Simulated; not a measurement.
**ErAg: parallel and opposed starts**

Wanted: the moments of ErAg and the energy of each order that was tried.

Calculated with an electronic-structure code; LDA with U = 6 eV on Er f; plane-wave spin-polarised DFT, collinear, default PAW files, self-consistent single point.

In doubt: a part-filled 4f shell, where there is one, can sit in one of many states, so energies may not be the lowest and differences between runs may mislead.

### Step 1. Starting point

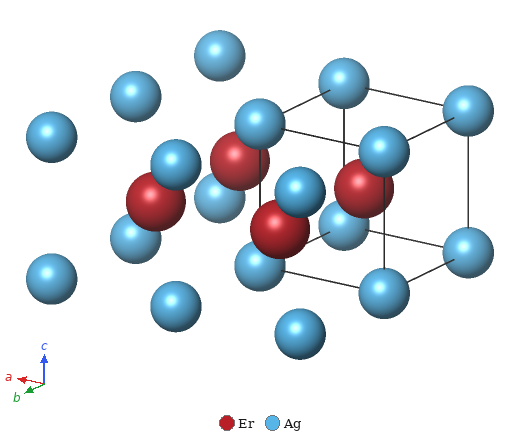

The starting structure, seen from a free direction (erbium red, silver blue). 2×2×1 cells are drawn. Some periodic images of atoms are drawn too.

### Step 2. Run 1 (ferro +)

A self-consistent run from these starting moments shows which magnetic state they lead to.

All moments start parallel, the simplest order.

input.yaml reads:

```yaml
crystal:
  lattice:
    - [3.574, 0.0, 0.0]
    - [0.0, 3.574, 0.0]
    - [0.0, 0.0, 3.574]
  atoms:
    - { symbol: Er, position: [0.5, 0.5, 0.5], spin: 3.0 }
    - { symbol: Ag, position: [0.0, 0.0, 0.0] }
magnetization:
  spin_polarized: true
kpoints:
  mp_grid: { grid: [12, 12, 12] }
hamiltonian:
  xc: lda
  hubbard: { sites: [{ species: Er, l: f, u_eff: 6.0 }] }
scf:
  occupations: { method: fermi_dirac, width: 0.15 }
  lower_state_search: "off"
checkpoint:
  write: ground.run
  compress: false
  write_wavefunctions: false
  write_every: 100000
```

On the command line:

```sh
dft run input.yaml --threads 2 --pin off --max-ram 5120MiB --backend cpu --events-out ev --progress --plain --runs-dir out
```

Numbers of over 12 decimals in the logs are rounded to 6 here.

The program printed:

```text
Er: projections on atomic orbitals take those of the free atom [Kr 4d10] 4f12 5s2 5p6 5d0 6s2, of charge +0.00 (hamiltonian.pseudopotentials.projection_atoms); the dataset's partial waves leave at most 1.3e-4 of an orbital's norm unspanned inside its sphere
Ag: projections on atomic orbitals take those of the free atom [Ar 3d10] 4s2 4p6 4d10 5s1, of charge +0.00 (hamiltonian.pseudopotentials.projection_atoms); the dataset's partial waves leave at most 1.2e-5 of an orbital's norm unspanned inside its sphere
Engine: dft, aarch64-unknown-linux-gnu
Pseudopotentials: kind: paw
Pseudopotential: Er, paw, valence charge 22, recommended cutoff 420 eV (normal), Er.paw
Pseudopotential: Ag, paw, valence charge 19, recommended cutoff 420 eV (normal), Ag.paw
Functional definition: SPW92
  exchange = slater_x
  correlation = pw_c
Crystal: 2 atoms, lattice volume = 45.652 Å³
Basis set: ecut = 420 eV, 895 PW (Γ)
Bands: 27, of which v1, the nominal top of the filled ones, is band 21 counted from 1 (20 counted from 0)
Symmetry: 48 space group operations
Space group: Pm-3m (ITA 221), of the structure as read, at distance tolerance 3.6e-5 Å
Magnetic group: BNS 221.92 (UNI 1594), of the structure as read, at distance tolerance 3.6e-5 Å
k-points: 84 of 1728
Non-local potential: Er, projectors of the file, l = 0: 3, l = 1: 2, l = 2: 2, l = 3: 3
Non-local potential: Ag, projectors of the file, l = 0: 3, l = 1: 2, l = 2: 2, l = 3: 1
PAW form: soft (Blöchl's): semilocal exchange-correlation on the pseudo side does not see the compensation charge
PAW frozen core: Er, regenerated for the run's functional, and the local potential with it (the file was generated under x = pbe(κ = 0.804, μ = 0.219515), c = pbe(β = 0.066725))
PAW frozen core: Ag, regenerated for the run's functional, and the local potential with it (the file was generated under x = pbe(κ = 0.804, μ = 0.219515), c = pbe(β = 0.066725))
PAW one-centre angular grid: Er, 590 points (default); XC on 64 Gauss nodes
PAW one-centre angular grid: Ag, 590 points (default); XC on 64 Gauss nodes
Initial density: superposition of atomic densities (chi_scale 0.1, normalization cell)
Starting moments: Σ|m| = 3 μB on 1 of 2 sites
Initial wavefunctions: pseudopotential atomic-orbital guess
Functional: x = slater, c = lda
SCF iter   1: F=—  HF=-19318.066442 eV  |F-HF|=—  |Δ(HF+E_count)|=         —  Δρ=1.10e-1 (↑6.59e-2 ↓1.10e-1)  dr2=1.36e1  dr2_m=7.18e-1  M=1.593 μB ∫|m|=1.653 μB  β_m=0.30  ethr=3.10e-3  ⟨swp⟩=5.5  Hψ=20196  notcnv=0
preconditioner: auto → Kerker (q_TF=auto, 2.680 Å⁻¹)  [metal: Δε(μ)=0.008 eV  Ē_g=10.147 eV  σ=0.150 eV  W_gap=0.01  n_scr=18 (ndim 8)  ℏωp=30.6 eV  f_vac=0.000  D(μ)=8.13/eV (n_scr^D=146)]
spin=Collinear: Kerker preconditioning applied to the charge; magnetization (m = ρ↑ − ρ↓) channel mixes plain (no charge-response kernel on spin).
SCF iter   2: F=—  HF=-19320.661592 eV  |F-HF|=—  |Δ(HF+E_count)|=    2.60e0  Δρ=4.22e-1 (↑3.18e-2 ↓4.22e-1)  dr2=6.56e1  dr2_m=1.89e1  M=5.027 μB ∫|m|=5.037 μB  β_m=1.00  ethr=3.10e-3  ⟨swp⟩=4.4  Hψ=12813  notcnv=0  defer=8
SCF iter   3: F=—  HF=-19313.995167 eV  |F-HF|=—  |Δ(HF+E_count)|=    6.67e0  Δρ=2.34e-1 (↑1.58e-1 ↓2.34e-1)  dr2=3.22e0  dr2_m=1.60e1  M=2.017 μB ∫|m|=2.068 μB  β_m=0.30  ethr=3.10e-3  ⟨swp⟩=3.7  Hψ=13018  notcnv=0
SCF iter   4: F=—  HF=-19315.952938 eV  |F-HF|=—  |Δ(HF+E_count)|=    1.96e0  Δρ=1.19e-1 (↑1.03e-1 ↓1.19e-1)  dr2=1.57e-1  dr2_m=5.10e0  M=2.373 μB ∫|m|=2.404 μB  β_m=0.30  ethr=3.10e-3  ⟨swp⟩=2.6  Hψ=9667  notcnv=0
SCF iter   5: F=—  HF=-19318.063436 eV  |F-HF|=—  |Δ(HF+E_count)|=    2.11e0  Δρ=7.65e-2 (↑7.65e-2 ↓1.60e-2)  dr2=3.31e0  dr2_m=4.83e-1  M=2.965 μB ∫|m|=2.997 μB  β_m=1.00  ethr=3.83e-4  ⟨swp⟩=2.4  Hψ=10370  notcnv=0
SCF iter   6: F=—  HF=-19319.618701 eV  |F-HF|=—  |Δ(HF+E_count)|=    1.56e0  Δρ=4.56e-2 (↑3.83e-2 ↓4.56e-2)  dr2=3.00e0  dr2_m=6.07e-3  M=3.019 μB ∫|m|=3.043 μB  β_m=1.00  ethr=3.83e-4  ⟨swp⟩=2.2  Hψ=9188  notcnv=0
SCF iter   7: F=—  HF=-19320.538587 eV  |F-HF|=—  |Δ(HF+E_count)|=   9.20e-1  Δρ=4.80e-2 (↑4.37e-2 ↓4.80e-2)  dr2=3.55e0  dr2_m=2.09e-3  M=3.058 μB ∫|m|=3.079 μB  β_m=1.00  ethr=3.83e-4  ⟨swp⟩=1.2  Hψ=5274  notcnv=0
SCF iter   8: F=—  HF=-19320.771246 eV  |F-HF|=—  |Δ(HF+E_count)|=   2.33e-1  Δρ=4.15e-2 (↑4.15e-2 ↓4.13e-2)  dr2=2.90e0  dr2_m=1.73e-5  M=3.065 μB ∫|m|=3.082 μB  β_m=1.00  ethr=3.83e-4  ⟨swp⟩=2.1  Hψ=6867  notcnv=0
SCF iter   9: F=—  HF=-19320.748943 eV  |F-HF|=—  |Δ(HF+E_count)|=   2.23e-2  Δρ=3.51e-2 (↑3.51e-2 ↓3.50e-2)  dr2=2.08e0  dr2_m=1.35e-5  M=3.070 μB ∫|m|=3.085 μB  β_m=1.00  ethr=3.83e-4  ⟨swp⟩=2.2  Hψ=9383  notcnv=0
SCF iter  10: F=—  HF=-19320.478908 eV  |F-HF|=—  |Δ(HF+E_count)|=   2.70e-1  Δρ=2.47e-2 (↑2.47e-2 ↓2.43e-2)  dr2=1.01e0  dr2_m=3.77e-5  M=3.071 μB ∫|m|=3.084 μB  β_m=0.30  ethr=3.83e-4  ⟨swp⟩=2.6  Hψ=8834  notcnv=0
[...]
SCF iter  15: F=—  HF=-19320.302579 eV  |F-HF|=—  |Δ(HF+E_count)|=   3.82e-4  Δρ=4.63e-3 (↑4.63e-3 ↓3.01e-3)  dr2=1.20e-3  dr2_m=6.09e-3  M=2.860 μB ∫|m|=2.872 μB  β_m=0.30  ethr=7.09e-5  ⟨swp⟩=1.8  Hψ=6196  notcnv=0
Mixer restart at iter 15: flushing history
spin-set hold released at iteration 15 (site moments' squared step at or under half its running peak, from the soft ceiling on): the magnetisation degrees of freedom join the quasi-Newton model from the next iteration; the mixer history was flushed
SCF iter  16: F=—  HF=-19320.303894 eV  |F-HF|=—  |Δ(HF+E_count)|=   1.32e-3  Δρ=4.81e-3 (↑3.19e-3 ↓4.81e-3)  dr2=9.35e-4  dr2_m=6.66e-3  M=2.841 μB ∫|m|=2.853 μB  β_m=0.30  ethr=2.92e-6  ⟨swp⟩=2.0  Hψ=6849  notcnv=0
SCF iter  17: F=—  HF=-19320.304714 eV  |F-HF|=—  |Δ(HF+E_count)|=   8.19e-4  Δρ=2.50e-3 (↑2.50e-3 ↓7.81e-4)  dr2=4.36e-3  dr2_m=3.24e-4  M=2.868 μB ∫|m|=2.880 μB  β_m=0.11  ethr=2.28e-6  ⟨swp⟩=2.0  Hψ=6924  notcnv=0
SCF iter  18: F=—  HF=-19320.304761 eV  |F-HF|=—  |Δ(HF+E_count)|=   4.70e-5  Δρ=1.45e-3 (↑1.45e-3 ↓8.20e-4)  dr2=2.42e-4  dr2_m=5.35e-4  M=2.854 μB ∫|m|=2.865 μB  β_m=0.24  ethr=2.28e-6  ⟨swp⟩=2.0  Hψ=6173  notcnv=0
SCF iter  19: F=—  HF=-19320.304970 eV  |F-HF|=—  |Δ(HF+E_count)|=   2.10e-4  Δρ=8.22e-5 (↑5.97e-5 ↓8.22e-5)  dr2=1.33e-5  dr2_m=5.51e-7  M=2.850 μB ∫|m|=2.862 μB  β_m=0.52  ethr=5.91e-7  ⟨swp⟩=2.1  Hψ=6733  notcnv=0
SCF iter  20: F=—  HF=-19320.304960 eV  |F-HF|=—  |Δ(HF+E_count)|=   1.04e-5  Δρ=2.34e-4 (↑3.92e-5 ↓2.34e-4)  dr2=1.65e-5  dr2_m=5.33e-6  M=2.848 μB ∫|m|=2.860 μB  β_m=0.52  ethr=3.25e-8  ⟨swp⟩=2.1  Hψ=7455  notcnv=0
SCF iter  21: F=—  HF=-19320.304963 eV  |F-HF|=—  |Δ(HF+E_count)|=   2.59e-6  Δρ=2.77e-4 (↑3.22e-5 ↓2.77e-4)  dr2=2.84e-5  dr2_m=7.38e-6  M=2.848 μB ∫|m|=2.859 μB  β_m=0.76  ethr=3.25e-8  ⟨swp⟩=1.8  Hψ=5169  notcnv=0
SCF iter  22: F=—  HF=-19320.304961 eV  |F-HF|=—  |Δ(HF+E_count)|=   1.24e-6  Δρ=1.97e-5 (↑7.63e-6 ↓1.97e-5)  dr2=3.72e-7  dr2_m=1.92e-8  M=2.848 μB ∫|m|=2.860 μB  β_m=0.74  ethr=3.25e-8  ⟨swp⟩=2.0  Hψ=6312  notcnv=0
SCF iter  23: F=-19320.304961 eV  HF=-19320.304961 eV  |F-HF|=2.34e-8  |Δ(HF+E_count)|=   3.29e-8  Δρ=9.85e-6 (↑2.30e-6 ↓9.85e-6)  dr2=4.57e-8  dr2_m=1.01e-8  M=2.849 μB ∫|m|=2.860 μB  ethr=2.44e-10  ⟨swp⟩=2.4  Hψ=14592  notcnv=0
SCF 1 converged in 23 iterations: F = -19320.304961 eV  dr2 = 4.57e-8
  greatest PAW one-centre occupation: 1.003 electrons in one spin orbital (limit 2), on the Ag atom at site 1 (counted from 0), in its partial waves of l = 0
SCF converged after 23 iterations
Magnetization: 2.8487 μB (21.9244 up, 19.0756 down)
Absolute magnetization: 2.8565 μB (∫|ρ↑−ρ↓|, with the PAW one-centre terms)
Spin contamination: 0.0520 ħ² per cell (⟨S²⟩ above its minimum at these occupations)
Per-site moments (μB) at R_I (Å): [(2.814136, 1.276760), (0.0010114, 1.276760)]
Free energy (F): -19320.304961 eV
Harris-Foulkes:  -19320.304961 eV  (|F-HF|=2.34e-8)
Internal energy: -19320.111252 eV  (E = F + TS)
E sigma→0 (E₀):  -19320.208106 eV
Entropy (-TS):   -0.193710 eV (-96.855 meV/atom)
Fermi energy:    15.127242 eV
--- Per-component energies (eV) ---
  E_band       = -278.955216
  E_kinetic    = 911.309387
  E_local      = -6610.960869  (includes V_loc(G=0)·N_el)
  E_nonlocal   = 748.482130
  E_hartree    = 2854.254437
  E_xc         = -380.939971
  E_vxc        = -466.977491  (∫ρ·V_xc dr)
  E_hubbard    = 0.709710  (on-site DFT+U / exact-exchange correction)
  E_vhub       = -32.230966  (the Hubbard potential's part of the band-sum identity)
  E_paw        = -10665.211452  (= ΣΔE_a)
  E_vpaw       = -537.098280  (= ΣTr[D̂ρ^β])
  E_aug_tail   = 0.000258  (compensation charges beyond the density's cutoff)
  E_ewald      = -6180.354514
  E_core_change = 2.599630  (= ΣΔE_core)
  E_smearing   = -0.193710  (= −TS)
  E_closure    = 0.000000  (closes the sum)
  Σ components = -19320.304961   (vs F -19320.304961, Δ=0.00e0)
Occupation matrices written to <dir>
```

Run time: 10 s. Hardware: 2 threads of Arm Neoverse V2, shared host; peak memory 0.46 GiB; 19 s of CPU time.

Site moment by atom:

| atom | site moment (μB) |
| --- | --- |
| Er1 | 2.81 |
| Ag2 | 0.00 |

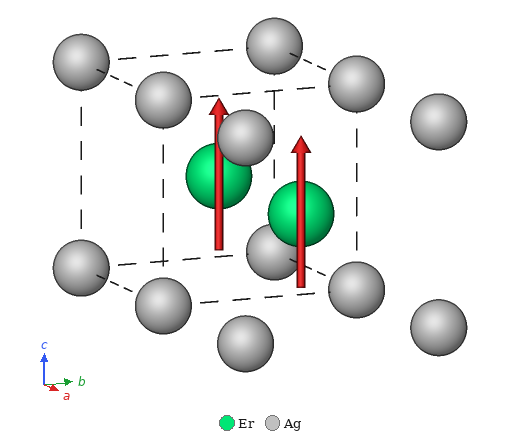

Site moment as arrows, the longest 2.81 μB. Up and down stand for the sign. Arrows give size and sign along the axis of quantisation, drawn up and down the page. 2×1×1 cells are drawn. Some periodic images of atoms are drawn too.

The run ends ferromagnetic, with moments up to 2.81 μB.

### Step 3. Run 2 (antiferro q=(1/2,1/2,1/2) +−)

Wavevectors q are in fractions of the reciprocal vectors of the first cell as typed.

Now an order with opposed moments, at the same cutoff and smearing.

This order needs a doubled cell of 4 atoms.

input.yaml, the sections that differ from step 2:

```yaml
crystal:
  lattice:
    - [7.148, 0.0, 0.0]
    - [3.574, 3.574, 0.0]
    - [3.574, 0.0, 3.574]
  atoms:
    - { symbol: Er, position: [0.75, 0.5, 0.5], spin: 3.0 }
    - { symbol: Er, position: [0.25, 0.5, 0.5], spin: -3.0 }
    - { symbol: Ag, position: [0.0, 0.0, 0.0] }
    - { symbol: Ag, position: [0.5, 0.0, 0.0] }
kpoints:
  mp_grid: { grid: [6, 12, 12] }
# magnetization, hamiltonian, scf, checkpoint: as in step 2
```

The program printed:

```text
[...]
band count auto-derived: 54, from the close of a first SCF at 53 (N_el = 82.0; filled up to band 41; 53 by the electrons, moments and atoms)
[...]
Crystal: 4 atoms, lattice volume = 91.305 Å³
Basis set: ecut = 420 eV, 1807 PW (Γ)
Bands: 53, of which v1, the nominal top of the filled ones, is band 41 counted from 1 (40 counted from 0)
Symmetry: 48 space group operations
[...]
k-points: 44 of 864
[...]
Starting moments: Σ|m| = 6 μB on 2 of 4 sites
Starting magnetic order: antiferromagnet; a translation exchanges its spin sublattices: spin-degenerate at every k-point
[...]
SCF iter   1: F=—  HF=-38636.171906 eV  |F-HF|=—  |Δ(HF+E_count)|=         —  Δρ=9.06e-2 (↑9.06e-2 ↓9.06e-2)  dr2=2.74e1  dr2_m=1.42e0  M=0.000 μB ∫|m|=3.137 μB  β_m=0.30  ethr=3.10e-3  ⟨swp⟩=5.8  Hψ=9303  notcnv=0  defer=14
[...]
SCF iter   9: F=—  HF=-38641.142698 eV  |F-HF|=—  |Δ(HF+E_count)|=   9.48e-2  Δρ=3.01e-2 (↑3.01e-2 ↓3.01e-2)  dr2=3.09e0  dr2_m=2.08e-5  M=0.000 μB ∫|m|=6.169 μB  β_m=0.30  ethr=1.89e-4  ⟨swp⟩=2.9  Hψ=4746  notcnv=0  defer=5
[...]
spin-set hold released at iteration 9 (site moments contracting): the magnetisation degrees of freedom join the quasi-Newton model from the next iteration; the mixer history was flushed
SCF iter  10: F=—  HF=-38640.715623 eV  |F-HF|=—  |Δ(HF+E_count)|=   4.27e-1  Δρ=2.49e-2 (↑2.49e-2 ↓2.49e-2)  dr2=1.68e-1  dr2_m=4.48e-1  M=0.000 μB ∫|m|=5.493 μB  β_m=0.26  ethr=1.89e-4  ⟨swp⟩=3.2  Hψ=6056  notcnv=0  defer=5
[...]
SCF iter  20: F=-38640.611097 eV  HF=-38640.611097 eV  |F-HF|=1.67e-8  |Δ(HF+E_count)|=   7.33e-8  Δρ=1.98e-6 (↑1.98e-6 ↓1.98e-6)  dr2=1.20e-8  dr2_m=7.59e-10  M=0.000 μB ∫|m|=5.705 μB  ethr=1.22e-10  ⟨swp⟩=4.8  Hψ=8959  notcnv=0
SCF 1, on 53 bands, converged in 20 iterations: F = -38640.611097 eV; the run's SCF on all bands comes behind
[...]
The result of the SCF on 53 bands, without forces or a stress, told ahead of the SCF on all bands, whose result is the run's:
SCF converged after 20 iterations
Magnetization: 0.0000 μB (41.0000 up, 41.0000 down)
Absolute magnetization: 5.6969 μB (∫|ρ↑−ρ↓|, with the PAW one-centre terms)
[...]
Per-site moments (μB) at R_I (Å): [(2.816583, 1.276760), (-2.816583, 1.276760), (-3.4960387394983493e-16, 1.276760), (3.4960387394983493e-16, 1.276760)]
Free energy (F): -38640.611097 eV
[...]
Internal energy: -38640.225321 eV  (E = F + TS)
E sigma→0 (E₀):  -38640.418209 eV
Entropy (-TS):   -0.385776 eV (-96.444 meV/atom)
Fermi energy:    15.126636 eV
[...]
--- Band table (eV; the first three rows and the last of 88) ---
  k-point 0 ↑: bands = [... 37 lower, 10.8702, 13.8025, 13.8025, 13.8025, 15.5250, 15.5250, 15.5250, 16.0576, ... 8 higher]
  k-point 1 ↑: bands = [... 37 lower, 10.8690, 13.6723, 13.8959, 13.8959, 15.5254, 15.5273, 15.5273, 16.0316, ... 8 higher]
  k-point 2 ↑: bands = [... 37 lower, 10.8656, 13.4148, 14.1635, 14.1635, 15.5264, 15.5342, 15.5342, 15.9300, ... 8 higher]
  k-point 43 ↓: bands = [... 37 lower, 11.1725, 11.1732, 15.4440, 15.4440, 15.5259, 15.8759, 15.8759, 15.8869, ... 8 higher]
Bands: 54, of which v1, the nominal top of the filled ones, is band 41 counted from 1 (40 counted from 0)
[...]
Starting moments: Σ|m| = 6 μB on 2 of 4 sites; this step starts from the density that it was given
iter 1 solved again at ethr=2.50e-10 eV; its pass at ethr=3.10e-3 eV (dr2=2.05e-7 eV) is discarded
[...]
SCF iter   3: F=-38640.611097 eV  HF=-38640.611097 eV  |F-HF|=5.96e-8  |Δ(HF+E_count)|=   2.98e-9  Δρ=3.18e-6 (↑3.18e-6 ↓3.18e-6)  dr2=1.89e-8  dr2_m=2.56e-9  M=0.000 μB ∫|m|=5.705 μB  ethr=1.44e-11  ⟨swp⟩=2.1  Hψ=7297  notcnv=0
SCF 2 converged in 3 iterations: F = -38640.611097 eV  dr2 = 1.89e-8
SCF converged after 23 iterations (20 of them on 53 bands)
Magnetization: 0.0000 μB (41.0000 up, 41.0000 down)
Absolute magnetization: 5.6969 μB (∫|ρ↑−ρ↓|, with the PAW one-centre terms)
[...]
Per-site moments (μB) at R_I (Å): [(2.816571, 1.276760), (-2.816571, 1.276760), (-2.6959203890001624e-16, 1.276760), (2.6959203890001633e-16, 1.276760)]
Free energy (F): -38640.611097 eV
[...]
Internal energy: -38640.225310 eV  (E = F + TS)
E sigma→0 (E₀):  -38640.418203 eV
Entropy (-TS):   -0.385788 eV (-96.447 meV/atom)
Fermi energy:    15.126625 eV
[...]
--- Band table (eV; the first three rows and the last of 88) ---
  k-point 0 ↑: bands = [... 37 lower, 10.8702, 13.8025, 13.8025, 13.8025, 15.5250, 15.5250, 15.5250, 16.0575, ... 9 higher]
  k-point 1 ↑: bands = [... 37 lower, 10.8690, 13.6723, 13.8959, 13.8959, 15.5254, 15.5273, 15.5273, 16.0316, ... 9 higher]
  k-point 2 ↑: bands = [... 37 lower, 10.8657, 13.4148, 14.1635, 14.1635, 15.5263, 15.5342, 15.5342, 15.9300, ... 9 higher]
  k-point 43 ↓: bands = [... 37 lower, 11.1725, 11.1732, 15.4440, 15.4440, 15.5258, 15.8758, 15.8758, 15.8869, ... 9 higher]
Occupation matrices written to <dir>
```

Wall time 19 s (2 threads); peak memory 0.63 GiB.

Site moment by atom:

| atom | site moment (μB) |
| --- | --- |
| Er1 | 2.82 |
| Er2 | -2.82 |
| Ag3 | 0.00 |
| Ag4 | 0.00 |

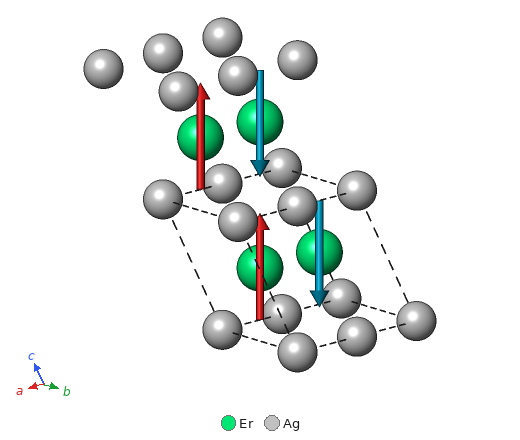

Site moment as arrows, the longest 2.82 μB. Up and down stand for the sign. Arrows give size and sign along the axis of quantisation, drawn up and down the page. The two directions have two colours. 1×1×2 cells are drawn. Some periodic images of atoms are drawn too.

The run ends antiferromagnetic, with moments up to 2.82 μB, 0.294 meV an atom below the first run in free energy.

(Part 1 of 2 ends here.)

[Logs and program files are shortened in this print: banners, set-up blocks, solver, clock and traceback lines can be left out without a mark of their own.]

[Logs are printed without paths, hosts, clocks, repeated set-up lines and the standing remarks that a program may print on its own settings, such as how far it seeks lower states.]

[Hosts, paths, dates, database ids (printed as entryN), source tags and the programs' standing remarks are cut or masked in the printed files.]

[Where a cell is said to come from a database of computed structures, the database is the Materials Project.]
